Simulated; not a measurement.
# Single-point calculation, with input and output: PbTe

PbTe (2 atoms in the cell), computed with DFT LDA, scalar-relativistic, plane waves, PAW, no spin polarisation.

The structure derives from an entry of the Crystallography Open Database.

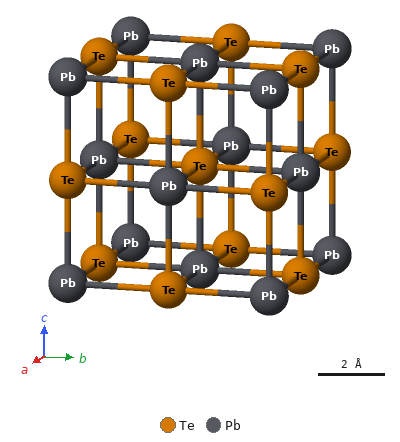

*The structure (ball-and-stick view of the cell 4 times as large as that of the calculation, set on its symmetry axes, seen slightly off an axis).*

Near neighbours in the crystal (not all of them lie inside the picture): Te has 6 Pb at 3.23 Å; Pb has 6 Te at 3.23 Å.

Input:
```yaml
crystal:
  lattice:
    - [0.0, 3.231, 3.231]
    - [3.231, 0.0, 3.231]
    - [3.231, 3.231, 0.0]
  atoms:
    - { symbol: Te, position: [0.5, 0.5, 0.5] }
    - { symbol: Pb, position: [0.0, 0.0, 0.0] }
basis:
  ecutwfc: 420
kpoints:
  mp_grid: { grid: [6, 6, 6] }
hamiltonian:
  xc: lda
scf:
  occupations: { method: gaussian, width: 0.1 }
output:
  forces: true
  stress: true
  eigenvalues: true
```

Machine: 1 thread of Intel Xeon (Sapphire Rapids), 176 GiB of memory available, shared host.

Command:
```bash
dft run input.yaml --threads 1 --pin off --max-ram 3072MiB --backend cpu --events-out ev --progress --plain --runs-dir out
```

Log:
```
Engine: dft, x86_64-unknown-linux-gnu
Pseudopotentials: kind: paw
Pseudopotential: Te, paw, valence charge 16, recommended cutoff 420 eV (normal), Te.paw
Pseudopotential: Pb, paw, valence charge 14, recommended cutoff 420 eV (normal), Pb.paw
Functional definition: SPW92
  exchange = slater_x
  correlation = pw_c
Crystal: 2 atoms, lattice volume = 67.459 Å³
Basis set: ecut = 420 eV, 1363 PW (Γ)
Bands: 19, of which v1, the nominal top of the filled ones, is band 15 counted from 1 (14 counted from 0)
Symmetry: 48 space group operations
Space group: Fm-3m (ITA 225), of the structure as read, at distance tolerance 4.1e-5 Å
k-points: 16 of 216
Non-local potential: Te, projectors of the file, l = 0: 2, l = 1: 2, l = 2: 2, l = 3: 2
Non-local potential: Pb, projectors of the file, l = 0: 2, l = 1: 2, l = 2: 2, l = 3: 2
PAW form: soft (Blöchl's): semilocal exchange-correlation on the pseudo side does not see the compensation charge
PAW frozen core: Te, regenerated for the run's functional, and the local potential with it (the file was generated under x = pbe(κ = 0.804, μ = 0.2195149727645171), c = pbe(β = 0.06672455060314922))
PAW frozen core: Pb, regenerated for the run's functional, and the local potential with it (the file was generated under x = pbe(κ = 0.804, μ = 0.2195149727645171), c = pbe(β = 0.06672455060314922))
PAW one-centre angular grid: Te, 590 points (default); XC on 64 Gauss nodes
PAW one-centre angular grid: Pb, 590 points (default); XC on 64 Gauss nodes
Initial density: superposition of atomic densities (neutral atoms: chi_scale 0, normalization atom), corrected by the library's trained network
Initial wavefunctions: pseudopotential atomic-orbital guess
Functional: x = slater, c = lda
SCF iter   1: F=—  HF=-18430.260853 eV  |F-HF|=—  |Δ(HF+E_count)|=         —  Δρ=4.29e-3  dr2=7.12e-3  ethr=1.77e-3  ⟨swp⟩=6.4  Hψ=1555  notcnv=0
preconditioner: auto → none  [insulator: Δε(μ)=0.638 eV  Ē_g=14.622 eV  σ=0.100 eV  W_gap=1.00  n_scr=14 (ndim 8)  ℏωp=20.2 eV  f_vac=0.014  D(μ)=0.00/eV (n_scr^D=0)  ε∞_Penn≈2.9]
SCF iter   2: F=—  HF=-18430.256449 eV  |F-HF|=—  |Δ(HF+E_count)|=   4.40e-3  Δρ=1.80e-3  dr2=1.05e-3  ethr=2.37e-5  ⟨swp⟩=2.4  Hψ=654  notcnv=0
SCF iter   3: F=—  HF=-18430.256301 eV  |F-HF|=—  |Δ(HF+E_count)|=   1.47e-4  Δρ=4.61e-4  dr2=2.89e-4  ethr=3.51e-6  ⟨swp⟩=2.0  Hψ=459  notcnv=0
SCF iter   4: F=—  HF=-18430.256217 eV  |F-HF|=—  |Δ(HF+E_count)|=   8.38e-5  Δρ=1.47e-4  dr2=9.35e-6  ethr=9.63e-7  ⟨swp⟩=2.6  Hψ=438  notcnv=0
SCF iter   5: F=—  HF=-18430.256212 eV  |F-HF|=—  |Δ(HF+E_count)|=   5.34e-6  Δρ=2.71e-5  dr2=5.27e-7  ethr=3.12e-8  ⟨swp⟩=2.2  Hψ=541  notcnv=0
SCF iter   6: F=-18430.256212 eV  HF=-18430.256212 eV  |F-HF|=2.86e-9  |Δ(HF+E_count)|=   2.63e-7  Δρ=5.65e-6  dr2=1.40e-8  ethr=3.33e-10  ⟨swp⟩=6.8  Hψ=1565  notcnv=0
SCF 1 converged in 6 iterations: F = -18430.256212 eV  dr2 = 1.40e-8
  greatest PAW one-centre occupation: 0.999 electrons in one spin orbital (limit 2), on the Te atom at site 0 (counted from 0), in its partial waves of l = 2
```

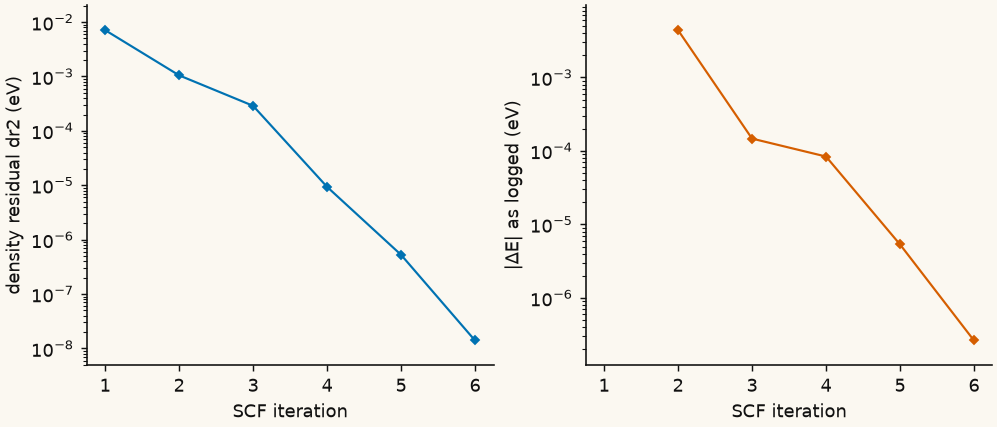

*Convergence of the self-consistent field: density residual dr2 and size of the energy change against the SCF iteration.*

The residual falls at every step.

```
SCF converged after 6 iterations
Free energy (F): -18430.256212 eV
Harris-Foulkes:  -18430.256212 eV  (|F-HF|=2.86e-9)
Internal energy: -18430.256212 eV  (E = F + TS)
E sigma→0 (E₀):  -18430.256212 eV
Entropy (-TS):   -0.000000 eV (-0.000 meV/atom)
Fermi energy:    8.665903 eV
--- Per-component energies (eV) ---
  E_band       = -325.089002
  E_kinetic    = 469.893348
  E_local      = -2396.483396  (includes V_loc(G=0)·N_el)
  E_nonlocal   = 49.370917
  E_hartree    = 1253.895269
  E_xc         = -343.347818
  E_vxc        = -238.748463  (∫ρ·V_xc dr)
  E_paw        = -14611.266153  (= ΣΔE_a)
  E_vpaw       = -716.911444  (= ΣTr[D̂ρ^β])
  E_aug_tail   = -0.000162  (compensation charges beyond the density's cutoff)
  E_ewald      = -2852.919164
  E_core_change = 0.600948  (= ΣΔE_core)
  E_smearing   = -0.000000  (= −TS)
  E_closure    = -0.000000  (closes the sum)
  Σ components = -18430.256212   (vs F -18430.256212, Δ=0.00e0)
--- Forces (eV/Å), atoms counted from 1 ---
  atom   1  Te     0.00000000    -0.00000000     0.00000000
  atom   2  Pb    -0.00000000     0.00000000     0.00000000
  max |Σ_I F_I| component: 2.75e-29 eV/Å
--- Stress (GPa, compression-positive) ---
       -1.704085       0.000000       0.000000
        0.000000      -1.704085      -0.000000
       -0.000000       0.000000      -1.704085
  P = ⅓ Tr σ = -1.7041 GPa (-17.041 kbar)
--- Band table (eV; the first three rows and the last of 16) ---
  k-point 0: bands = ["-27.7085", "-27.7085", "-27.7020", "-27.7020", "-27.7020", "-8.2667", "-8.2667", "-8.2535", "-8.2535", "-8.2535", "-3.7198", "2.6170", "7.0241", "7.0241", "7.0241", "12.3500", "12.3500", "12.3500", "14.2035"]
  k-point 1: bands = ["-27.7085", "-27.7085", "-27.7020", "-27.7019", "-27.7019", "-8.2701", "-8.2701", "-8.2529", "-8.2497", "-8.2497", "-3.4847", "1.9134", "7.0979", "7.0979", "7.3922", "11.1759", "11.4400", "11.4400", "14.0058"]
  k-point 2: bands = ["-27.7084", "-27.7084", "-27.7018", "-27.7017", "-27.7017", "-8.2783", "-8.2783", "-8.2518", "-8.2409", "-8.2409", "-2.8434", "0.5461", "7.3190", "7.3190", "7.9499", "9.7353", "10.1597", "10.1597", "14.9261"]
  k-point 15: bands = ["-27.7087", "-27.7082", "-27.7020", "-27.7014", "-27.7011", "-8.3187", "-8.2647", "-8.2550", "-8.2367", "-8.2271", "-1.9376", "0.4422", "4.1931", "5.0167", "7.1012", "11.0900", "12.6732", "14.2728", "14.3140"]
```

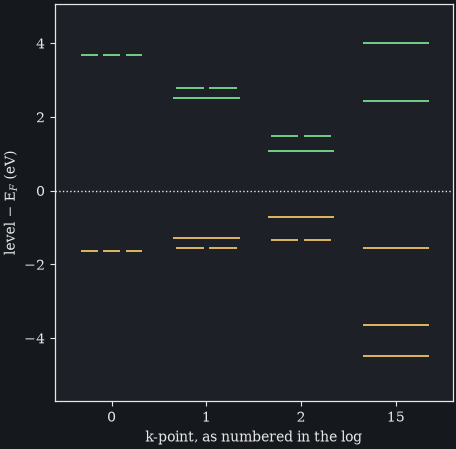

*Kohn–Sham levels near the Fermi level (dotted) at the few k-points that the log prints; levels within 0.02 eV of each other stand side by side.*

Among these points the highest filled and lowest empty levels are 1.79 eV apart; the gap on the full mesh, 0.65 eV, has an edge at a point that isn't printed.

Summary:

```csv
quantity,value
outcome,converged
space group (tolerance 0.01 Å),Fm-3m (225)
electrons treated,30
free energy,−18430.2562 eV
Fermi energy,8.666 eV
gap on the k-point mesh,0.65 eV
pressure,−1.70 GPa
largest force (length of the vector),under 0.001 eV/Å
wall time,1.6 s
peak memory,0.34 GiB
```

Spin–orbit coupling is left out, which matters for Pb.
